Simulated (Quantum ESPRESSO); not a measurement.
# The valence band of Be2C as photoemission sees it, part 3 of 11

Aim: the valence spectrum of Be2C from He I to hard X-rays, and which orbitals make each feature.

Quantum ESPRESSO 7.5; DFT, PBE, plane waves, ultrasoft GBRV pseudopotentials, scalar-relativistic.

So far. Step 2 (The base run: self-consistent run): At this level the gap is 1.17 eV on the k-mesh of the self-consistent run, which can miss the band edges.

The database entry behind the starting cell differs from later determinations by our own check (0.1 to 0.3 % short, probably kX units), so it need not match the best structure at ambient conditions.

## (4) Projected DOS and spectra

projwfc.x splits the states by atom and shell, which the spectra need, since each shell has its own cross section.

Contents of projwfc.in:

```
&projwfc
  prefix = 'pes'
  outdir = './tmp'
  filpdos = 'pes'
  ngauss = 0
  degauss = 0.00735
  DeltaE = 0.05
  Emin = -17.33
  Emax = 22.67
/
```

Command:

```sh
OMP_NUM_THREADS=1 mpirun -n 4 projwfc.x -nk 4 -in projwfc.in > projwfc.out
```

The program printed:

```text
[banner, memory and clock lines left out]
Program PROJWFC v.7.5 starts

          URL

     ./tmp/pes.save/

     IMPORTANT: XC functional enforced from input :
     Exchange-correlation= PBE
                           (   1   4   3   4   0   0   0)
     Any further DFT definition will be discarded
     Please, verify this is what you really want

     G-vector sticks info

     Gaussian broadening (read from input): ngauss,degauss=   0    0.007350

     Calling projwave ....

  Problem Sizes
  natomwfc =           14
  nbnd     =           16
  nkstot   =          328
  npwx     =          598
  nkb      =           36

     Atomic states used for projection
     (read from pseudopotential files):

     state #   1: atom   1 (C  ), wfc  1 (l=0 m= 1)
     state #   2: atom   1 (C  ), wfc  2 (l=1 m= 1)
     state #   3: atom   1 (C  ), wfc  2 (l=1 m= 2)
     state #   4: atom   1 (C  ), wfc  2 (l=1 m= 3)
     state #   5: atom   2 (Be ), wfc  1 (l=0 m= 1)
     state #   6: atom   2 (Be ), wfc  2 (l=0 m= 1)
     state #   7: atom   2 (Be ), wfc  3 (l=1 m= 1)
     state #   8: atom   2 (Be ), wfc  3 (l=1 m= 2)
     state #   9: atom   2 (Be ), wfc  3 (l=1 m= 3)
     state #  10: atom   3 (Be ), wfc  1 (l=0 m= 1)
     state #  11: atom   3 (Be ), wfc  2 (l=0 m= 1)
     state #  12: atom   3 (Be ), wfc  3 (l=1 m= 1)
     state #  13: atom   3 (Be ), wfc  3 (l=1 m= 2)
     state #  14: atom   3 (Be ), wfc  3 (l=1 m= 3)

 k =   0.0000000000  0.0000000000  0.0000000000
==== e(   1) =   -89.37792 eV ====
     psi = 0.484*[#   5]+0.484*[#  10]+0.014*[#   6]+0.014*[#  11]+0.003*[#   1]

    |psi|^2 = 1.000
==== e(   2) =   -89.34400 eV ====
     psi = 0.486*[#   5]+0.486*[#  10]+0.014*[#   6]+0.014*[#  11]
    |psi|^2 = 1.000
==== e(   3) =    -4.96155 eV ====
     psi = 0.338*[#   6]+0.338*[#  11]+0.295*[#   1]+0.014*[#   5]+0.014*[#  10]

    |psi|^2 = 0.999
==== e(   4) =    10.05157 eV ====
     psi = 0.316*[#   2]+0.316*[#   3]+0.316*[#   4]+0.006*[#   7]+0.006*[#   8]
          +0.006*[#   9]+0.006*[#  12]+0.006*[#  13]+0.006*[#  14]
    |psi|^2 = 0.983
==== e(   5) =    10.05157 eV ====
     psi = 0.316*[#   2]+0.316*[#   3]+0.316*[#   4]+0.006*[#   7]+0.006*[#   8]
          +0.006*[#   9]+0.006*[#  12]+0.006*[#  13]+0.006*[#  14]
    |psi|^2 = 0.983
==== e(   6) =    10.05157 eV ====
     psi = 0.316*[#   2]+0.316*[#   3]+0.316*[#   4]+0.006*[#   7]+0.006*[#   8]
          +0.006*[#   9]+0.006*[#  12]+0.006*[#  13]+0.006*[#  14]
    |psi|^2 = 0.983
==== e(   7) =    14.20277 eV ====
     psi = 0.166*[#   7]+0.166*[#   8]+0.166*[#   9]+0.166*[#  12]+0.166*[#  13]
          +0.166*[#  14]
    |psi|^2 = 0.995
==== e(   8) =    14.20277 eV ====
     psi = 0.166*[#   7]+0.166*[#   8]+0.166*[#   9]+0.166*[#  12]+0.166*[#  13]
          +0.166*[#  14]
    |psi|^2 = 0.995
==== e(   9) =    14.20277 eV ====
     psi = 0.166*[#   7]+0.166*[#   8]+0.166*[#   9]+0.166*[#  12]+0.166*[#  13]
          +0.166*[#  14]
    |psi|^2 = 0.995
==== e(  10) =    16.82213 eV ====
     psi = 0.676*[#   1]+0.146*[#   6]+0.146*[#  11]+0.001*[#   5]+0.001*[#  10]

    |psi|^2 = 0.970
==== e(  11) =    23.24999 eV ====
     psi = 0.137*[#   7]+0.137*[#   8]+0.137*[#   9]+0.137*[#  12]+0.137*[#  13]
          +0.137*[#  14]+0.005*[#   2]+0.005*[#   3]+0.005*[#   4]
    |psi|^2 = 0.835
==== e(  12) =    23.24999 eV ====
     psi = 0.137*[#   7]+0.137*[#   8]+0.137*[#   9]+0.137*[#  12]+0.137*[#  13]
          +0.137*[#  14]+0.005*[#   2]+0.005*[#   3]+0.005*[#   4]
    |psi|^2 = 0.835
==== e(  13) =    23.24999 eV ====
     psi = 0.137*[#   7]+0.137*[#   8]+0.137*[#   9]+0.137*[#  12]+0.137*[#  13]
          +0.137*[#  14]+0.005*[#   2]+0.005*[#   3]+0.005*[#   4]
    |psi|^2 = 0.835
==== e(  14) =    26.72390 eV ====

    |psi|^2 = 0.000
==== e(  15) =    26.72390 eV ====

    |psi|^2 = 0.000
==== e(  16) =    29.45806 eV ====
     psi = 0.485*[#   6]+0.485*[#  11]+0.014*[#   5]+0.014*[#  10]
    |psi|^2 = 0.999

 k =   0.0321412173  0.0321412173 -0.0321412173
[...]
psi = 0.482*[#   5]+0.482*[#  10]+0.012*[#   6]+0.012*[#  11]+0.002*[#   1]
          +0.001*[#   7]+0.001*[#   8]+0.001*[#   9]+0.001*[#  12]+0.001*[#  13]
          +0.001*[#  14]
[...]
psi = 0.486*[#   5]+0.486*[#  10]+0.014*[#   6]+0.014*[#  11]
[...]
psi = 0.321*[#   6]+0.321*[#  11]+0.291*[#   1]+0.015*[#   5]+0.015*[#  10]
          +0.006*[#   7]+0.006*[#   8]+0.006*[#   9]+0.006*[#  12]+0.006*[#  13]
          +0.006*[#  14]
[...]
psi = 0.293*[#   2]+0.293*[#   3]+0.293*[#   4]+0.015*[#   7]+0.015*[#   8]
          +0.015*[#   9]+0.015*[#  12]+0.015*[#  13]+0.015*[#  14]+0.014*[#   1]
          +0.002*[#   6]+0.002*[#  11]
[...]
psi = 0.311*[#   2]+0.311*[#   3]+0.311*[#   4]+0.009*[#   7]+0.009*[#   8]
          +0.009*[#   9]+0.009*[#  12]+0.009*[#  13]+0.009*[#  14]
[...]
+0.009*[#   9]+0.009*[#  12]+0.009*[#  13]+0.009*[#  14]
[...]
+0.163*[#  14]+0.005*[#   2]+0.005*[#   3]+0.005*[#   4]
[...]
+0.163*[#  14]+0.005*[#   2]+0.005*[#   3]+0.005*[#   4]
[...]
+0.155*[#  14]+0.017*[#   2]+0.017*[#   3]+0.017*[#   4]+0.004*[#   1]
          +0.003*[#   6]+0.003*[#  11]
[...]
+0.005*[#   9]+0.005*[#  12]+0.005*[#  13]+0.005*[#  14]+0.005*[#   2]
          +0.005*[#   3]+0.005*[#   4]+0.001*[#   5]+0.001*[#  10]
[...]
+0.128*[#  14]+0.005*[#   2]+0.005*[#   3]+0.005*[#   4]
[...]
+0.128*[#  14]+0.005*[#   2]+0.005*[#   3]+0.005*[#   4]
[...]
+0.126*[#  14]+0.029*[#   6]+0.029*[#  11]+0.005*[#   2]+0.005*[#   3]
          +0.005*[#   4]+0.001*[#   5]+0.001*[#  10]
[...]
+0.008*[#  14]
[...]
+0.008*[#  14]
[...]
psi = 0.483*[#   6]+0.483*[#  11]+0.014*[#   5]+0.014*[#  10]
[...]
k =   0.0642824347  0.0642824347 -0.0642824347
[...]
+0.004*[#   8]+0.004*[#   9]+0.004*[#  12]+0.004*[#  13]+0.004*[#  14]
          +0.002*[#   1]
[...]
psi = 0.486*[#   5]+0.486*[#  10]+0.014*[#   6]+0.014*[#  11]
[...]
+0.020*[#   9]+0.020*[#  12]+0.020*[#  13]+0.020*[#  14]+0.015*[#   5]
          +0.015*[#  10]+0.002*[#   2]+0.002*[#   3]+0.002*[#   4]
[...]
+0.030*[#   8]+0.030*[#   9]+0.030*[#  12]+0.030*[#  13]+0.030*[#  14]
          +0.006*[#   6]+0.006*[#  11]
[...]
k =   0.1285648693  0.1285648693 -0.1285648693
[...]
+0.001*[#   4]
[...]
psi = 0.486*[#   5]+0.486*[#  10]+0.012*[#   6]+0.012*[#  11]
[...]
+0.026*[#   3]+0.026*[#   4]
[...]
+0.002*[#   2]+0.002*[#   3]+0.002*[#   4]
[...]
+0.018*[#  14]
[...]
+0.018*[#  14]
[...]
k =   0.1607060866  0.1607060866 -0.1607060866
[...]
psi = 0.486*[#   5]+0.486*[#  10]+0.011*[#   6]+0.011*[#  11]
[...]
+0.016*[#   3]+0.016*[#   4]
[...]
k =   0.1928473040  0.1928473040 -0.1928473040
[...]
+0.008*[#   3]+0.008*[#   4]
[...]
k =   0.2249885213  0.2249885213 -0.2249885213
[...]
+0.004*[#   3]+0.004*[#   4]
[...]
k =   0.2571297386  0.2571297386 -0.2571297386
[...]
+0.002*[#   4]+0.001*[#   6]+0.001*[#  11]
[...]
+0.002*[#   3]+0.002*[#   4]
[...]
k =   0.2892709559  0.2892709559 -0.2892709559
[...]
+0.002*[#   4]+0.002*[#   6]+0.002*[#  11]
[...]
+0.001*[#   2]+0.001*[#   3]+0.001*[#   4]
[...]
k =   0.3214121733  0.3214121733 -0.3214121733
[...]
+0.002*[#   2]+0.002*[#   3]+0.002*[#   4]
[...]
+0.002*[#   2]+0.002*[#   3]+0.002*[#   4]
[...]
k =  -0.3535533906 -0.3535533906  0.3535533906
[...]
+0.004*[#   2]+0.004*[#   3]+0.004*[#   4]
[...]
+0.064*[#  11]+0.009*[#   5]+0.009*[#  10]
[...]
+0.004*[#  11]+0.001*[#   5]+0.001*[#  10]
[...]
+0.002*[#  12]+0.002*[#  13]+0.002*[#  14]
[...]
k =   0.0642824347  0.0000000000 -0.0000000000
[...]
psi = 0.486*[#   5]+0.486*[#  10]+0.014*[#   6]+0.014*[#  11]
[...]
+0.003*[#   6]+0.003*[#  11]
[...]
+0.165*[#  14]+0.003*[#   6]+0.003*[#  11]
[...]
+0.012*[#  14]+0.003*[#   6]+0.003*[#  11]
[...]
k =   0.0964236520  0.0321412173 -0.0321412173
[...]
psi = 0.486*[#   5]+0.486*[#  10]+0.014*[#   6]+0.014*[#  11]
[...]
+0.005*[#   6]+0.005*[#  11]
[...]
+0.002*[#   6]+0.002*[#  11]
[...]
+0.008*[#   6]+0.008*[#  11]
[...]
+0.015*[#  14]+0.006*[#   6]+0.006*[#  11]
[...]
k =   0.1285648693  0.0642824347 -0.0642824347
[...]
psi = 0.486*[#   5]+0.486*[#  10]+0.013*[#   6]+0.013*[#  11]
[...]
+0.008*[#   6]+0.008*[#  11]
[...]
+0.015*[#  14]+0.005*[#   6]+0.005*[#  11]
[...]
k =   0.1607060866  0.0964236520 -0.0964236520
[...]
+0.001*[#   4]+0.001*[#   6]+0.001*[#  11]
[...]
psi = 0.486*[#   5]+0.486*[#  10]+0.012*[#   6]+0.012*[#  11]
[...]
psi = 0.486*[#   5]+0.486*[#  10]+0.011*[#   6]+0.011*[#  11]
[...]
k =  -0.2892709559 -0.3535533906  0.3535533906
[...]
k =  -0.2571297386 -0.3214121733  0.3214121733
[...]
k =  -0.2249885213 -0.2892709559  0.2892709559
[...]
+0.162*[#  14]
[...]
+0.009*[#  11]
[...]
psi = 0.020*[#   6]+0.0
[... cut ...]
4]+0.002*[#   5]+0.002*[#  10]
[...]
k =  -0.0964236520 -0.4821182599  0.6749655639
[...]
+0.032*[#  11]
[...]
k =  -0.0642824347 -0.4499770426  0.6428243465
[...]
+0.003*[#   4]
[...]
k =  -0.0321412173 -0.4178358252  0.6106831292
[...]
+0.034*[#  14]+0.004*[#   5]+0.004*[#  10]+0.003*[#   1]
[...]
+0.052*[#  13]+0.052*[#  14]+0.002*[#   5]+0.002*[#  10]
[...]
+0.011*[#   3]+0.011*[#   4]+0.004*[#   5]+0.004*[#  10]
[...]
+0.013*[#   3]+0.013*[#   4]+0.005*[#   5]+0.005*[#  10]
[...]
+0.008*[#   4]
[...]
k =   0.0000000000 -0.3856946079  0.5785419119
[...]
+0.002*[#  12]+0.002*[#  13]+0.002*[#  14]
[...]
+0.001*[#  12]+0.001*[#  13]+0.001*[#  14]
[...]
+0.002*[#   3]+0.002*[#   4]+0.001*[#   5]+0.001*[#  10]
[...]
+0.035*[#  11]+0.010*[#   1]+0.003*[#   5]+0.003*[#  10]
[...]
+0.035*[#  14]+0.004*[#   5]+0.004*[#  10]
[...]
+0.047*[#   3]+0.047*[#   4]
[...]
+0.008*[#   4]+0.004*[#   5]+0.004*[#  10]
[...]
+0.019*[#   3]+0.019*[#   4]+0.006*[#   5]+0.006*[#  10]
[...]
+0.021*[#   6]+0.021*[#  11]
[...]
+0.082*[#  14]+0.001*[#   5]+0.001*[#  10]
[...]
+0.012*[#   4]+0.002*[#   5]+0.002*[#  10]
[...]
+0.012*[#  11]
[...]
+0.004*[#  14]
[...]
+0.001*[#   6]+0.001*[#  11]
[...]
k =  -0.0642824347 -0.5142594772  0.7071067812
[...]
+0.001*[#   7]+0.001*[#   8]+0.001*[#   9]+0.001*[#  12]+0.001*[#  13]
          +0.001*[#  14]
[...]
psi = 0.492*[#   5]+0.492*[#  10]+0.004*[#   6]+0.004*[#  11]
    |psi|^2 = 1.000
==== e(   3) =    -1.31115 eV ====
     psi = 0.478*[#   1]+0.082*[#   7]+0.082*[#   8]+0.082*[#   9]+0.082*[#  12]
          +0.082*[#  13]+0.082*[#  14]+0.008*[#   6]+0.008*[#  11]+0.003*[#   2]
          +0.003*[#   3]+0.003*[#   4]
    |psi|^2 = 0.996
==== e(   4) =     3.57486 eV ====
     psi = 0.194*[#   2]+0.194*[#   3]+0.194*[#   4]+0.107*[#   6]+0.107*[#  11]
          +0.028*[#   1]+0.028*[#   7]+0.028*[#   8]+0.028*[#   9]+0.028*[#  12]
          +0.028*[#  13]+0.028*[#  14]+0.005*[#   5]+0.005*[#  10]
    |psi|^2 = 0.999
==== e(   5) =     4.62469 eV ====
     psi = 0.160*[#   2]+0.160*[#   3]+0.160*[#   4]+0.078*[#   7]+0.078*[#   8]
          +0.078*[#   9]+0.078*[#  12]+0.078*[#  13]+0.078*[#  14]+0.022*[#   6]
          +0.022*[#  11]+0.005*[#   1]
    |psi|^2 = 0.997
==== e(   6) =     4.92442 eV ====
     psi = 0.186*[#   2]+0.186*[#   3]+0.186*[#   4]+0.061*[#   7]+0.061*[#   8]
          +0.061*[#   9]+0.061*[#  12]+0.061*[#  13]+0.061*[#  14]+0.037*[#   6]
          +0.037*[#  11]+0.001*[#   5]+0.001*[#  10]
    |psi|^2 = 0.998
==== e(   7) =    13.36717 eV ====
     psi = 0.298*[#   1]+0.067*[#   7]+0.067*[#   8]+0.067*[#   9]+0.067*[#  12]
          +0.067*[#  13]+0.067*[#  14]+0.065*[#   2]+0.065*[#   3]+0.065*[#   4]
          +0.001*[#   6]+0.001*[#  11]
    |psi|^2 = 0.895
==== e(   8) =    17.01435 eV ====
     psi = 0.412*[#   6]+0.412*[#  11]+0.023*[#   7]+0.023*[#   8]+0.023*[#   9]
          +0.023*[#  12]+0.023*[#  13]+0.023*[#  14]+0.005*[#   5]+0.005*[#  10]
          +0.003*[#   2]+0.003*[#   3]+0.003*[#   4]
    |psi|^2 = 0.982
==== e(   9) =    20.47262 eV ====
     psi = 0.122*[#   1]+0.083*[#   7]+0.083*[#   8]+0.083*[#   9]+0.083*[#  12]
          +0.083*[#  13]+0.083*[#  14]+0.081*[#   2]+0.081*[#   3]+0.081*[#   4]
          +0.030*[#   6]+0.030*[#  11]
    |psi|^2 = 0.922
==== e(  10) =    23.28508 eV ====
     psi = 0.125*[#   2]+0.125*[#   3]+0.125*[#   4]+0.094*[#   7]+0.094*[#   8]
          +0.094*[#   9]+0.094*[#  12]
```

The job ended after 1.3 s (4 MPI ranks of Arm Neoverse V2, shared host).

This step gave:

| Property | Result |
| --- | --- |
| zero of energy | valence-band maximum |
| gap from the DOS mesh | 1.173 eV |
| share of occupied states in no projected shell | 0.0025 of the occupied states in the window |

The DOS has structure finer than the step of the table below, so its rows give means over 2 eV, whole bins alone (the curve runs from -16.7 to 12.6 eV). Peaks (eV: height): total -4.4: 1.32, 5.1: 1.62, 7.1: 1.45, 7.9: 1.34; C 2p -4.4: 0.751, -4.1: 0.679, -3.7: 0.693, -2.9: 0.662; Be 2p 5.1: 1.14, 5.9: 0.692, 6.5: 0.657, 7.1: 0.664; C 2s -11.4: 0.536, 4.3: 0.115, 7.1: 0.286, 8.4: 0.178; Be 2s 6.0: 0.246, 7.0: 0.338, 7.8: 0.332, 8.7: 0.268.

The DOS by E, zero at the valence-band maximum; means over each step; values in states/eV/cell:

```tsv
E (eV)	total	C 2p	Be 2p	C 2s	Be 2s
-14	0.267	0.00740	0.109	0.0755	0.0743
-12	0.730	0.0142	0.350	0.302	0.0616
-10	0.00178	3.4e-6	8.6e-4	9.0e-4	1.1e-5
-8	0.375	0.167	0.155	0.0112	0.0411
-6	0.761	0.398	0.235	0.0344	0.0922
-4	1.06	0.616	0.366	0.0204	0.0551
-2	0.703	0.490	0.187	0.00941	0.0143
0	0.100	0.0853	0.0124	0.00101	6.4e-4
2	0.0938	0.00765	0.0400	0.0347	0.00310
4	0.542	0.0732	0.305	0.0774	0.0549
6	1.14	0.115	0.698	0.0868	0.192
8	1.08	0.135	0.495	0.170	0.225
10	0.988	0.199	0.480	0.0642	0.159
```

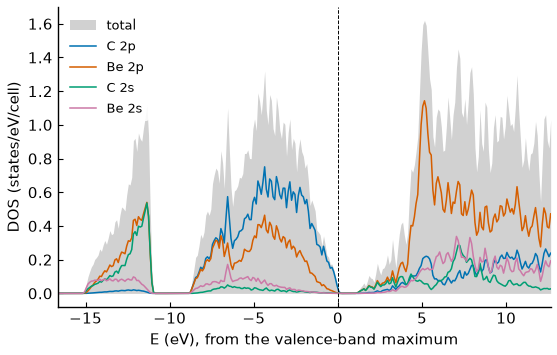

DOS against E.

Sums over each group's atoms; a table of it gives point samples, which can step over narrow peaks. DOS of the group against E, zero at the valence-band maximum; values in states/eV:

```tsv
E (eV)	C1: C 2p	Be2: Be 2p	C1: C 2s	Be2: Be 2s
-15.0	2.0e-4	0.00371	0.0105	0.0226
-12.5	0.0184	0.286	0.210	0.0800
-10.0	0	0	0	0
-7.5	0.261	0.242	0.0197	0.0614
-5.0	0.556	0.329	0.0286	0.0916
-2.5	0.560	0.249	0.00976	0.0200
0.0	0.0308	0.00167	5.5e-5	2.0e-5
2.5	0.0125	0.0600	0.0515	0.00531
5.0	0.187	1.06	0.0675	0.143
7.5	0.106	0.487	0.216	0.206
10.0	0.225	0.518	0.0488	0.186
12.5	0.240	0.432	0.0272	0.177
```

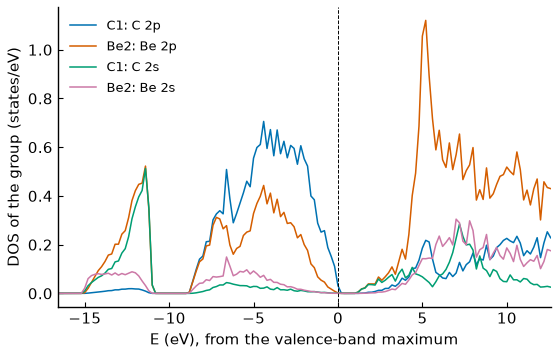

DOS of the group against E.

This run's widths, added to any smearing of the DOS itself: Gaussian 0.1 eV, Lorentzian 0.1 eV plus 0.08 an eV of depth. The intensity by binding energy, zero at the valence-band maximum; values in % of the maximum within 13 eV:

```tsv
binding energy (eV)	21.2 eV	60 eV	1486.7 eV	8047.8 eV	9251.7 eV
-1	1.88	2.06	0.563	0.499	0.497
0	9.39	9.54	1.09	0.789	0.780
1	43.4	43.2	4.08	2.73	2.69
2	84.3	83.1	8.23	5.59	5.52
3	93.2	92.0	11.3	8.34	8.24
4	99.0	98.4	14.7	11.4	11.3
5	85.1	87.3	18.2	15.0	14.9
6	61.2	66.2	20.0	17.5	17.4
7	54.8	58.6	18.1	15.9	15.8
8	29.2	31.7	10.1	8.91	8.86
9	7.69	11.1	7.38	7.06	7.05
10	3.01	10.7	14.1	14.0	14.0
11	2.82	34.8	58.3	58.4	58.4
12	-	57.7	95.3	95.2	95.2
13	-	36.9	56.9	56.4	56.4
14	-	22.3	32.5	31.9	31.9
15	-	10.2	14.5	14.1	14.1
16	-	3.99	5.57	5.47	5.46
```

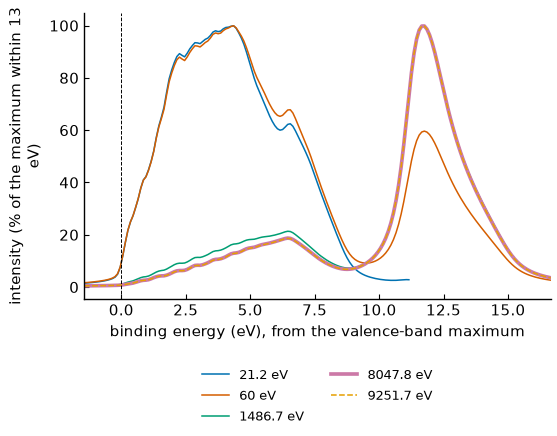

Intensity, plotted against binding energy.

Maxima picked by a test of local sharpness, so broad peaks and shoulders can be missing; peaks within 0.45 eV of a curve's cut are left out. Valence peaks, by row:

```tsv
photon energy (eV)	binding energy (eV)	height (% of the maximum within 13 eV)	main shell	its share (%)
21.2	6.532	62.55	C 2p	81.9
21.2	4.332	100	C 2p	86.51
21.2	3.632	98.05	C 2p	87.95
21.2	2.882	93.61	C 2p	89.76
21.2	2.282	89.32	C 2p	91.47
60	11.73	59.65	C 2s	84.03
60	6.532	67.96	C 2p	74.97
60	4.332	100	C 2p	86.01
60	2.882	92.44	C 2p	90.37
60	2.282	87.97	C 2p	92.33
1487	11.73	100	C 2s	97.1
1487	6.482	21.36	C 2s	67.35
8048	11.73	100	C 2s	97.81
8048	6.482	18.74	C 2s	77.35
9252	11.68	100	C 2s	97.93
9252	6.482	18.64	C 2s	77.79
```

Shapes are the site's partial DOS without matrix elements, which overweights lines from ligand s bands. The intensity, C K by emission energy less the core level's binding energy, zero at the valence-band maximum; read off at these points:

```tsv
emission energy less the core level's binding energy (eV)	intensity, C K (% of the unpolarised maximum)
-16.0	0.497
-14.0	1.63
-12.0	3.02
-10.0	2.80
-8.0	26.9
-6.0	58.8
-4.3	99.9
-4.0	99.7
-2.0	89.9
0.0	10.5
```

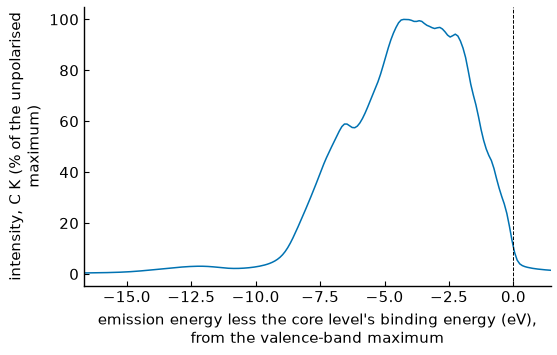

Intensity, C K, plotted against emission energy less the core level's binding energy.

(Continued in part 4 of 11.)

[Logs are printed without paths, hosts, clocks, repeated set-up lines and the standing remarks that a program may print on its own settings, such as how far it seeks lower states.]

[Hosts, paths, dates, database ids (printed as entryN), source tags and the programs' standing remarks are cut or masked in the printed files.]

[Maps of the electrostatic potential energy from the unnamed code leave out the sawtooth potential of an applied field or a dipole correction, so their vacuum need not be flat; work functions include it.]

[Peak lists hold at most the 14 tallest peaks of each spectrum; further lines can be left out.]
